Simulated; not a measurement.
# SiNH5 (singlet): one geometry, many settings at distance N1–H4 along a hydrogen transfer = 1.393 Å

What do other methods and options give for SiNH5 (singlet) at this geometry, and how long do they take?

The runs use an electronic-structure code, Gaussian basis; the settings change from run to run.

3 further runs of the same task are left out: 2 that didn't finish, 1 set aside as unsound or not needed.

## Step 1: What is computed

The geometry derives from fragments relaxed apart (PBE0/def2-TZVP) and kept rigid, so it is no stationary point. A hydrogen atom is moved between rigid fragments.

7 atoms, charge 0, spin multiplicity 1.

Atoms are counted from 1 here; the program's logs count them from 0.

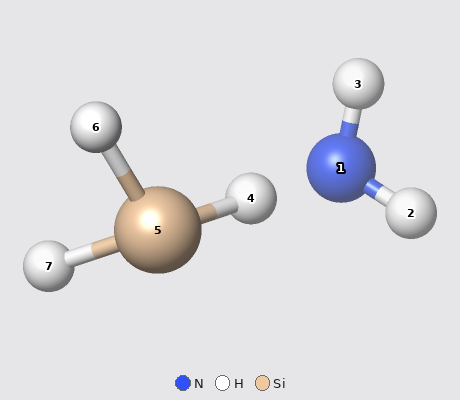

The structure; nitrogen blue, hydrogen white, silicon light orange; atoms are numbered from 1 in the order of the file.

## Step 2: BCCD on RHF/cc-pVDZ

Contents of in.yaml:

```yaml
crystal:
  periodic: [false, false, false]
  atoms:
    - {symbol: N, position_ang: [-1.852590, 0.025300, -0.018825]}
    - {symbol: H, position_ang: [-2.149869, 0.993134, -0.018825]}
    - {symbol: H, position_ang: [-2.149869, -0.376999, 0.861435]}
    - {symbol: H, position_ang: [-0.459590, 0.025300, -0.018825]}
    - {symbol: Si, position_ang: [0.980410, 0.025300, -0.018825]}
    - {symbol: H, position_ang: [1.592591, -0.848984, 1.071187]}
    - {symbol: H, position_ang: [1.592591, -0.848984, -1.108837]}
basis:
  gaussian: {orbitals: cc-pVDZ}
magnetization: {spin_polarized: false}
correlation: {method: bccd, electrons: outside_noble_gas}
scf: {lower_state_search: off}
```

On the command line:

```sh
> dft run in.yaml --threads 1 --pin off --events-out ev --progress --plain --max-ram 2393MiB
```

What it wrote:

```text
Functional definition: HF
  name "HF"
  cite "Fock, Z. Phys. 61, 126 (1930) doi:10.1007/BF01340294"
  parent pbe
  exchange = exact_x
  correlation = 0
these checks for a lower state are left out or cut short: stability, starts, cluster_reference, orbital_swaps, neighbouring_geometries, increment
534 factors; integrals over basis functions are off by at most 1.3e-3 eV
mean field evaluation 1: about -9413.8764 eV, gradient 3.6e1 eV
mean field evaluation 2: about -9413.8775 eV, gradient 3.6e1 eV
mean field evaluation 4: about -9417.5346 eV, gradient 3.1e0 eV
mean field evaluation 8: about -9417.6903 eV, gradient 2.6e-1 eV
mean field -9417.69146754 eV, -346.0937778915 hartree, gradient 2.7e-6 eV, S^2 0.000000; 0 other end points of the search recorded, 0 dependent functions left out
6 core orbitals not correlated: weight in the atoms' cores, before any rotation towards them, 1.000 or more for the frozen orbitals, at most 0.000 for the correlated occupied ones
reference -9417.69146754 eV, -346.0937778915 hartree; 7, 7 occupied and 44, 44 virtual orbitals, 534 factors
second order -8.47894418 eV of doubles, -0.00000000 eV of singles
cycle   1  -9.08371297 eV  change   -6.0e-1 eV  update   9.9e-2
cycle   2  -9.46251394 eV  change   -3.8e-1 eV  update   4.6e-2
cycle   3  -9.59104511 eV  change   -1.3e-1 eV  update   2.8e-2
cycle   4  -9.58518061 eV  change    5.9e-3 eV  update   1.3e-2
cycle   5  -9.58368729 eV  change    1.5e-3 eV  update   8.2e-3
cycle   6  -9.58465036 eV  change   -9.6e-4 eV  update   4.4e-3
cycle   7  -9.58153660 eV  change    3.1e-3 eV  update   2.6e-3
cycle   8  -9.58110800 eV  change    4.3e-4 eV  update   1.4e-3
cycle   9  -9.58187368 eV  change   -7.7e-4 eV  update   5.8e-4
cycle  10  -9.58152611 eV  change    3.5e-4 eV  update   3.0e-4
cycle  11  -9.58162874 eV  change   -1.0e-4 eV  update   1.7e-4
cycle  12  -9.58167775 eV  change   -4.9e-5 eV  update   8.5e-5
cycle  13  -9.58170271 eV  change   -2.5e-5 eV  update   4.2e-5
cycle  14  -9.58172419 eV  change   -2.1e-5 eV  update   1.4e-5
cycle  15  -9.58172168 eV  change    2.5e-6 eV  update   6.2e-6
Total energy: -9427.27318922 eV, -346.4458996684 hartree
Checks for a lower state left out: stability, starts, cluster_reference, orbital_swaps, neighbouring_geometries, increment
```

It took 0.93 s on 1 thread of Arm Neoverse V2, shared host.

From the report: correlation -9.5817 eV; largest double amplitude 0.23.

## Step 3: CCSDT(Q)/STO-3G

in.yaml, as its differences from that of step 2:

```diff
@@ -11,5 +11,5 @@
 basis:
-  gaussian: {orbitals: cc-pVDZ}
-magnetization: {spin_polarized: false}
-correlation: {method: bccd, electrons: outside_noble_gas}
-scf: {lower_state_search: off}
+  gaussian: {orbitals: STO-3G}
+magnetization: {spin_polarized: true, initial_magnetization: 0}
+hamiltonian: {xc: {name: r2SCAN}}
+correlation: {method: ccsdt_q, electrons: outside_noble_gas}
```

The command is unchanged.

What it wrote:

```text
Functional definition: r2SCAN
  name "r2SCAN"
  cite "Furness, Kaplan, Ning, Perdew & Sun, J. Phys. Chem. Lett. 11, 8208 (2020) doi:10.1021/acs.jpclett.0c02405"
  cite "Furness, Kaplan, Ning, Perdew & Sun, J. Phys. Chem. Lett. 11, 9248 (2020) doi:10.1021/acs.jpclett.0c03077"
  parent r2scan
  parameter k0 = 0.174
  parameter k1 = 0.065
  parameter a1 = 4.9479
  exchange = r2scan_x(k0 = k0, k1 = k1, a1 = a1)
  correlation = r2scan_c
310 factors; integrals over basis functions are off by at most 2.9e-8 eV
mean field evaluation 1: about -9326.5021 eV, gradient 2.3e1 eV
mean field evaluation 2: about -9326.4658 eV, gradient 2.3e1 eV
mean field evaluation 4: about -9330.3574 eV, gradient 7.8e0 eV
mean field evaluation 8: about -9330.9275 eV, gradient 9.8e-2 eV
mean field evaluation 16: about -9330.9252 eV, gradient 1.4e-4 eV
mean field evaluation 32: about -9327.4492 eV, gradient 2.1e1 eV
mean field evaluation 64: about -9319.7702 eV, gradient 7.9e0 eV
mean field -9331.13973823 eV, -342.9130605063 hartree, gradient 3.0e-6 eV, S^2 0.601941; 4 other end points of the search recorded, 0 dependent functions left out
6 core orbitals not correlated: weight in the atoms' cores, before any rotation towards them, 0.999 or more for the frozen orbitals, at most 0.000 for the correlated occupied ones
reference -9307.19386323 eV, -342.0330658311 hartree; 7, 7 occupied and 6, 6 virtual orbitals, 310 factors
second order -2.48986342 eV of doubles, -0.26129078 eV of singles
cycle   1  -3.29852154 eV  change   -5.4e-1 eV  update   6.9e-2
cycle   2  -3.62212644 eV  change   -3.2e-1 eV  update   3.4e-2
cycle   3  -3.70919068 eV  change   -8.7e-2 eV  update   1.8e-2
cycle   4  -3.72010836 eV  change   -1.1e-2 eV  update   1.3e-2
cycle   5  -3.72830354 eV  change   -8.2e-3 eV  update   1.2e-2
cycle   6  -3.73621833 eV  change   -7.9e-3 eV  update   1.2e-2
cycle   7  -3.75319838 eV  change   -1.7e-2 eV  update   1.1e-2
cycle   8  -3.82591527 eV  change   -7.3e-2 eV  update   1.0e-2
cycle   9  -3.84027469 eV  change   -1.4e-2 eV  update   9.7e-3
cycle  10  -3.87426833 eV  change   -3.4e-2 eV  update   7.5e-3
cycle  11  -3.88280925 eV  change   -8.5e-3 eV  update   6.1e-3
cycle  12  -3.88814493 eV  change   -5.3e-3 eV  update   2.6e-3
cycle  13  -3.89553415 eV  change   -7.4e-3 eV  update   9.4e-4
cycle  14  -3.88954111 eV  change    6.0e-3 eV  update   1.1e-3
cycle  15  -3.89123409 eV  change   -1.7e-3 eV  update   4.3e-4
cycle  16  -3.89114609 eV  change    8.8e-5 eV  update   2.6e-4
cycle  17  -3.89049872 eV  change    6.5e-4 eV  update   1.6e-4
cycle  18  -3.89039687 eV  change    1.0e-4 eV  update   4.2e-5
cycle  19  -3.89050464 eV  change   -1.1e-4 eV  update   2.7e-5
cycle  20  -3.89051437 eV  change   -9.7e-6 eV  update   1.0e-5
cycle  21  -3.89051629 eV  change   -1.9e-6 eV  update   6.6e-6
cycle  22  -3.89052007 eV  change   -3.8e-6 eV  update   3.9e-6
cycle  23  -3.89052587 eV  change   -5.8e-6 eV  update   2.7e-6
cycle  24  -3.89053345 eV  change   -7.6e-6 eV  update   1.9e-6
cycle  25  -3.89053828 eV  change   -4.8e-6 eV  update   1.0e-6
cycle  26  -3.89053882 eV  change   -5.4e-7 eV  update   5.4e-7
perturbative correction -0.01129148 eV, -0.0004149543 hartree
Total energy: -9311.09569353 eV, -342.1764554500 hartree
```

Run time: 6 s. Hardware: 1 thread of Arm Neoverse V2, shared host.

From the report: ⟨S²⟩ of the determinant 0.602 (pure singlet: 0.00); correlation -3.9018 eV; T1 0.068; largest double amplitude 0.43. The determinant is far from a pure spin state, so its energy mixes those of several spin states (harmless only where they are near-degenerate, as at dissociation). The orbitals are Kohn-Sham ones, so correlation energy and T1 don't compare with those on Hartree-Fock orbitals.

## Step 4: MP2 on RHF/6-31G*

in.yaml, as its differences from that of step 3:

```diff
@@ -11,5 +11,6 @@
 basis:
-  gaussian: {orbitals: STO-3G}
-magnetization: {spin_polarized: true, initial_magnetization: 0}
-hamiltonian: {xc: {name: r2SCAN}}
-correlation: {method: ccsdt_q, electrons: outside_noble_gas}
+  gaussian: {orbitals: "6-31G*"}
+magnetization: {spin_polarized: false}
+correlation: {method: mp2, electrons: outside_noble_gas}
+accuracy: high
+output: {forces: true}
```

Launched as before.

What it wrote:

```text
Functional definition: HF
  name "HF"
  cite "Fock, Z. Phys. 61, 126 (1930) doi:10.1007/BF01340294"
  parent pbe
  exchange = exact_x
  correlation = 0
923 factors; integrals over basis functions are off by at most 3.9e-9 eV
mean field evaluation 1: about -9413.5016 eV, gradient 3.4e1 eV
mean field evaluation 2: about -9413.5053 eV, gradient 3.4e1 eV
mean field evaluation 4: about -9416.7535 eV, gradient 2.8e0 eV
mean field evaluation 8: about -9416.8811 eV, gradient 2.0e-1 eV
mean field evaluation 16: about -9412.5503 eV, gradient 9.5e0 eV
mean field -9416.88177936 eV, -346.0640223998 hartree, gradient 2.2e-8 eV, S^2 0.000000; 1 other end points of the search recorded, 0 dependent functions left out; unrestricted orbitals would lower it
unrestricted determinant -9418.20007607 eV, -346.1124689104 hartree, S^2 0.9197
6 core orbitals not correlated: weight in the atoms' cores, before any rotation towards them, 1.000 or more for the frozen orbitals, at most 0.000 for the correlated occupied ones
reference -9416.88177936 eV, -346.0640223998 hartree; 7, 7 occupied and 31, 31 virtual orbitals, 923 factors
second order -7.40555235 eV of doubles, -0.00000000 eV of singles
the calculation of the forces begins
mean field evaluation 32: about -9416.8818 eV, gradient 2.2e-8 eV
Total energy: -9424.28733172 eV, -346.3361714291 hartree
Atom 0 at    -1.852590     0.025300    -0.018825 Å, force     0.878190    -1.731679    -1.164144 eV/Å
Atom 1 at    -2.149869     0.993134    -0.018825 Å, force     0.632237     0.813072     0.233813 eV/Å
Atom 2 at    -2.149869    -0.376999     0.861435 Å, force     0.114340    -0.173328     0.675193 eV/Å
Atom 3 at    -0.459590     0.025300    -0.018825 Å, force    -5.612581     1.375032     0.263607 eV/Å
Atom 4 at     0.980410     0.025300    -0.018825 Å, force     4.749808    -0.787645    -0.078399 eV/Å
Atom 5 at     1.592591    -0.848984     1.071187 Å, force    -0.374050     0.273420     0.074983 eV/Å
Atom 6 at     1.592591    -0.848984    -1.108837 Å, force    -0.387944     0.231129    -0.005053 eV/Å
Dipole moment:     0.043279     0.208106     0.307275 e Å
```

It took 1.3 s on 1 thread of Arm Neoverse V2, shared host.

## Step 5: CCSD on RHF/STO-3G

in.yaml, as its differences from that of step 4:

```diff
@@ -11,6 +11,4 @@
 basis:
-  gaussian: {orbitals: "6-31G*"}
+  gaussian: {orbitals: STO-3G}
 magnetization: {spin_polarized: false}
-correlation: {method: mp2, electrons: outside_noble_gas}
-accuracy: high
-output: {forces: true}
+correlation: {method: ccsd, electrons: all, diis_vectors: 4}
```

Launched as before.

What it wrote:

```text
Functional definition: HF
  name "HF"
  cite "Fock, Z. Phys. 61, 126 (1930) doi:10.1007/BF01340294"
  parent pbe
  exchange = exact_x
  correlation = 0
223 factors; integrals over basis functions are off by at most 3.5e-5 eV
mean field evaluation 1: about -9304.0018 eV, gradient 2.4e1 eV
mean field evaluation 2: about -9304.0722 eV, gradient 2.4e1 eV
mean field evaluation 4: about -9306.3572 eV, gradient 1.8e0 eV
mean field evaluation 8: about -9306.4068 eV, gradient 7.3e-4 eV
mean field evaluation 16: about -9306.3456 eV, gradient 2.2e-1 eV
mean field -9306.40681578 eV, -342.0041423707 hartree, gradient 1.7e-6 eV, S^2 0.000000; 0 other end points of the search recorded, 0 dependent functions left out; unrestricted orbitals would lower it
unrestricted determinant -9307.87276130 eV, -342.0580148750 hartree, S^2 0.9036
reference -9306.40681578 eV, -342.0041423707 hartree; 13, 13 occupied and 6, 6 virtual orbitals, 223 factors
second order -3.18513513 eV of doubles, -0.00000000 eV of singles
cycle   1  -3.90254551 eV  change   -7.2e-1 eV  update   1.1e-1
cycle   2  -4.44428145 eV  change   -5.4e-1 eV  update   6.5e-2
cycle   3  -4.62884170 eV  change   -1.8e-1 eV  update   3.7e-2
cycle   4  -4.65281776 eV  change   -2.4e-2 eV  update   2.0e-2
cycle   5  -4.66730270 eV  change   -1.4e-2 eV  update   1.1e-2
cycle   6  -4.66478076 eV  change    2.5e-3 eV  update   6.0e-3
cycle   7  -4.67108256 eV  change   -6.3e-3 eV  update   2.9e-3
cycle   8  -4.67315185 eV  change   -2.1e-3 eV  update   1.3e-3
cycle   9  -4.67509383 eV  change   -1.9e-3 eV  update   5.4e-4
cycle  10  -4.67559432 eV  change   -5.0e-4 eV  update   2.7e-4
cycle  11  -4.67563441 eV  change   -4.0e-5 eV  update   1.1e-4
cycle  12  -4.67563467 eV  change   -2.6e-7 eV  update   6.7e-5
cycle  13  -4.67565277 eV  change   -1.8e-5 eV  update   3.1e-5
cycle  14  -4.67569025 eV  change   -3.7e-5 eV  update   1.9e-5
cycle  15  -4.67572312 eV  change   -3.3e-5 eV  update   1.1e-5
cycle  16  -4.67574072 eV  change   -1.8e-5 eV  update   5.7e-6
Total energy: -9311.08255650 eV, -342.1759726728 hartree
```

It took 0.18 s on 1 thread of Arm Neoverse V2, shared host.

From the report: correlation -4.6757 eV; T1 0.029; largest double amplitude 0.38.

## Step 6: CCSD on RHF/cc-pVDZ

in.yaml, as its differences from that of step 5:

```diff
@@ -11,4 +11,5 @@
 basis:
-  gaussian: {orbitals: STO-3G}
+  gaussian: {orbitals: cc-pVDZ}
 magnetization: {spin_polarized: false}
-correlation: {method: ccsd, electrons: all, diis_vectors: 4}
+correlation: {method: ccsd, electrons: valence}
+output: {forces: true}
```

Same command.

What it wrote:

```text
Functional definition: HF
  name "HF"
  cite "Fock, Z. Phys. 61, 126 (1930) doi:10.1007/BF01340294"
  parent pbe
  exchange = exact_x
  correlation = 0
534 factors; integrals over basis functions are off by at most 1.3e-3 eV
mean field evaluation 1: about -9413.8764 eV, gradient 3.6e1 eV
mean field evaluation 2: about -9413.8775 eV, gradient 3.6e1 eV
mean field evaluation 4: about -9417.5346 eV, gradient 3.1e0 eV
mean field evaluation 8: about -9417.6903 eV, gradient 2.6e-1 eV
mean field evaluation 16: about -9417.6419 eV, gradient 1.7e0 eV
mean field -9417.69146754 eV, -346.0937778915 hartree, gradient 2.7e-6 eV, S^2 0.000000; 0 other end points of the search recorded, 0 dependent functions left out; unrestricted orbitals would lower it
mean field evaluation 32: about -9418.8373 eV, gradient 2.7e0 eV
unrestricted determinant -9418.99780217 eV, -346.1417848036 hartree, S^2 0.9198
6 core orbitals not correlated: weight in the atoms' cores, before any rotation towards them, 1.000 or more for the frozen orbitals, at most 0.000 for the correlated occupied ones
reference -9417.69146754 eV, -346.0937778915 hartree; 7, 7 occupied and 44, 44 virtual orbitals, 534 factors
second order -8.47894418 eV of doubles, -0.00000000 eV of singles
cycle   1  -9.06150243 eV  change   -5.8e-1 eV  update   9.9e-2
cycle   2  -9.44743194 eV  change   -3.9e-1 eV  update   4.7e-2
cycle   3  -9.59924624 eV  change   -1.5e-1 eV  update   2.8e-2
cycle   4  -9.60244560 eV  change   -3.2e-3 eV  update   1.3e-2
cycle   5  -9.60742145 eV  change   -5.0e-3 eV  update   7.2e-3
cycle   6  -9.60871523 eV  change   -1.3e-3 eV  update   3.7e-3
cycle   7  -9.60761416 eV  change    1.1e-3 eV  update   2.0e-3
cycle   8  -9.60893272 eV  change   -1.3e-3 eV  update   9.6e-4
cycle   9  -9.60917600 eV  change   -2.4e-4 eV  update   4.2e-4
cycle  10  -9.60896927 eV  change    2.1e-4 eV  update   2.3e-4
cycle  11  -9.60912361 eV  change   -1.5e-4 eV  update   1.5e-4
cycle  12  -9.60910925 eV  change    1.4e-5 eV  update   7.7e-5
cycle  13  -9.60914695 eV  change   -3.8e-5 eV  update   3.2e-5
cycle  14  -9.60914203 eV  change    4.9e-6 eV  update   1.1e-5
cycle  15  -9.60913539 eV  change    6.6e-6 eV  update   4.5e-6
cycle  16  -9.60913584 eV  change   -4.5e-7 eV  update   2.2e-6
the calculation of the forces begins
Total energy: -9427.30060338 eV, -346.4469071203 hartree
Atom 0 at    -1.852590     0.025300    -0.018825 Å, force     0.830197    -1.838482    -1.517704 eV/Å
Atom 1 at    -2.149869     0.993134    -0.018825 Å, force     0.569528     0.976650     0.338607 eV/Å
Atom 2 at    -2.149869    -0.376999     0.861435 Å, force     0.123014    -0.149651     0.873022 eV/Å
Atom 3 at    -0.459590     0.025300    -0.018825 Å, force    -5.603391     1.153217     0.279381 eV/Å
Atom 4 at     0.980410     0.025300    -0.018825 Å, force     4.760956    -0.366260    -0.028358 eV/Å
Atom 5 at     1.592591    -0.848984     1.071187 Å, force    -0.326380     0.139832     0.196808 eV/Å
Atom 6 at     1.592591    -0.848984    -1.108837 Å, force    -0.353925     0.084693    -0.141758 eV/Å
Dipole moment:    -0.112079     0.200174     0.260448 e Å
```

Wall time 2.3 s (1 thread of Arm Neoverse V2, shared host).

From the report: correlation -9.6091 eV; T1 0.025; largest double amplitude 0.23.

## Step 7: CCSD on RHF/6-31G

in.yaml, as its differences from that of step 6:

```diff
@@ -11,5 +11,6 @@
 basis:
-  gaussian: {orbitals: cc-pVDZ}
+  gaussian: {orbitals: 6-31G}
 magnetization: {spin_polarized: false}
-correlation: {method: ccsd, electrons: valence}
+correlation: {method: ccsd, electrons: all, diis_vectors: 2}
+accuracy: high
 output: {forces: true}
```

The command is unchanged.

What it wrote:

```text
Functional definition: HF
  name "HF"
  cite "Fock, Z. Phys. 61, 126 (1930) doi:10.1007/BF01340294"
  parent pbe
  exchange = exact_x
  correlation = 0
775 factors; integrals over basis functions are off by at most 3.5e-9 eV
mean field evaluation 1: about -9412.2477 eV, gradient 3.3e1 eV
mean field evaluation 2: about -9412.2481 eV, gradient 3.3e1 eV
mean field evaluation 4: about -9415.3354 eV, gradient 2.5e0 eV
mean field evaluation 8: about -9415.4484 eV, gradient 1.4e-1 eV
mean field evaluation 16: about -9413.2589 eV, gradient 3.0e1 eV
mean field evaluation 32: about -9411.2067 eV, gradient 3.8e-2 eV
mean field -9415.44875227 eV, -346.0113596257 hartree, gradient 6.0e-8 eV, S^2 0.000000; 0 other end points of the search recorded, 0 dependent functions left out; unrestricted orbitals would lower it
unrestricted determinant -9416.63149119 eV, -346.0548244793 hartree, S^2 0.9117
reference -9415.44875227 eV, -346.0113596257 hartree; 13, 13 occupied and 19, 19 virtual orbitals, 775 factors
second order -5.35874385 eV of doubles, -0.00000000 eV of singles
cycle   1  -5.74804046 eV  change   -3.9e-1 eV  update   9.8e-2
cycle   2  -6.12079268 eV  change   -3.7e-1 eV  update   5.2e-2
cycle   3  -6.29173352 eV  change   -1.7e-1 eV  update   3.2e-2
cycle   4  -6.32142237 eV  change   -3.0e-2 eV  update   1.5e-2
cycle   5  -6.32780041 eV  change   -6.4e-3 eV  update   9.6e-3
cycle   6  -6.32405914 eV  change    3.7e-3 eV  update   5.4e-3
cycle   7  -6.32161360 eV  change    2.4e-3 eV  update   3.6e-3
cycle   8  -6.31995105 eV  change    1.7e-3 eV  update   2.3e-3
cycle   9  -6.31867065 eV  change    1.3e-3 eV  update   1.6e-3
cycle  10  -6.31833505 eV  change    3.4e-4 eV  update   9.2e-4
cycle  11  -6.31769548 eV  change    6.4e-4 eV  update   6.3e-4
cycle  12  -6.31744199 eV  change    2.5e-4 eV  update   4.0e-4
cycle  13  -6.31711243 eV  change    3.3e-4 eV  update   3.0e-4
cycle  14  -6.31690633 eV  change    2.1e-4 eV  update   2.2e-4
cycle  15  -6.31674295 eV  change    1.6e-4 eV  update   1.6e-4
cycle  16  -6.31666305 eV  change    8.0e-5 eV  update   1.2e-4
cycle  17  -6.31661119 eV  change    5.2e-5 eV  update   8.5e-5
cycle  18  -6.31660475 eV  change    6.4e-6 eV  update   6.2e-5
cycle  19  -6.31661103 eV  change   -6.3e-6 eV  update   3.9e-5
cycle  20  -6.31663158 eV  change   -2.1e-5 eV  update   2.8e-5
cycle  21  -6.31663886 eV  change   -7.3e-6 eV  update   1.8e-5
cycle  22  -6.31665227 eV  change   -1.3e-5 eV  update   1.4e-5
cycle  23  -6.31665844 eV  change   -6.2e-6 eV  update   1.0e-5
cycle  24  -6.31666392 eV  change   -5.5e-6 eV  update   7.2e-6
cycle  25  -6.31666796 eV  change   -4.0e-6 eV  update   5.9e-6
cycle  26  -6.31667076 eV  change   -2.8e-6 eV  update   4.0e-6
cycle  27  -6.31667188 eV  change   -1.1e-6 eV  update   2.9e-6
cycle  28  -6.31667223 eV  change   -3.5e-7 eV  update   1.8e-6
cycle  29  -6.31667160 eV  change    6.3e-7 eV  update   1.3e-6
cycle  30  -6.31667163 eV  change   -2.1e-8 eV  update   9.0e-7
cycle  31  -6.31667120 eV  change    4.2e-7 eV  update   6.6e-7
cycle  32  -6.31667100 eV  change    2.1e-7 eV  update   5.0e-7
cycle  33  -6.31667062 eV  change    3.7e-7 eV  update   3.2e-7
cycle  34  -6.31667044 eV  change    1.8e-7 eV  update   2.2e-7
cycle  35  -6.31667010 eV  change    3.4e-7 eV  update   1.7e-7
cycle  36  -6.31667004 eV  change    6.3e-8 eV  update   1.2e-7
cycle  37  -6.31667008 eV  change   -4.9e-8 eV  update   6.8e-8
cycle  38  -6.31667007 eV  change    1.9e-8 eV  update   5.0e-8
cycle  39  -6.31666828 eV  change    1.8e-6 eV  update   4.0e-7
cycle  40  -6.31666788 eV  change    4.0e-7 eV  update   2.0e-7
cycle  41  -6.31666741 eV  change    4.7e-7 eV  update   1.1e-7
cycle  42  -6.31666736 eV  change    5.8e-8 eV  update   4.2e-8
cycle  43  -6.31666734 eV  change    1.8e-8 eV  update   2.2e-8
cycle  44  -6.31666733 eV  change    1.1e-8 eV  update   1.3e-8
cycle  45  -6.31666732 eV  change    3.7e-9 eV  update   8.6e-9
cycle  46  -6.31666732 eV  change    3.5e-9 eV  update   6.2e-9
cycle  47  -6.31666732 eV  change   7.9e-10 eV  update   3.6e-9
cycle  48  -6.31666732 eV  change   -1.0e-9 eV  update   2.4e-9
cycle  49  -6.31666732 eV  change  -9.0e-10 eV  update   1.4e-9
cycle  50  -6.31666732 eV  change   -1.2e-9 eV  update  9.9e-10
cycle  51  -6.31666732 eV  change  -6.8e-10 eV  update  6.8e-10
the calculation of the forces begins
Total energy: -9421.76541960 eV, -346.2434928682 hartree
Atom 0 at    -1.852590     0.025300    -0.018825 Å, force     0.395618    -1.403690    -0.859010 eV/Å
Atom 1 at    -2.149869     0.993134    -0.018825 Å, force     0.500073     1.070230    -0.111332 eV/Å
Atom 2 at    -2.149869    -0.376999     0.861435 Å, force     0.022437    -0.581770     0.809668 eV/Å
Atom 3 at    -0.459590     0.025300    -0.018825 Å, force    -5.215454     1.110697     0.149872 eV/Å
Atom 4 at     0.980410     0.025300    -0.018825 Å, force     4.550216     0.053111    -0.063656 eV/Å
Atom 5 at     1.592591    -0.848984     1.071187 Å, force    -0.100021    -0.118082     0.586753 eV/Å
Atom 6 at     1.592591    -0.848984    -1.108837 Å, force    -0.152870    -0.130496    -0.512294 eV/Å
Dipole moment:    -0.067138     0.220314     0.349913 e Å
```

Wall time 3.5 s (1 thread of Arm Neoverse V2, shared host).

From the report: correlation -6.3167 eV; T1 0.021; largest double amplitude 0.27.

[end of part 1 of 2]
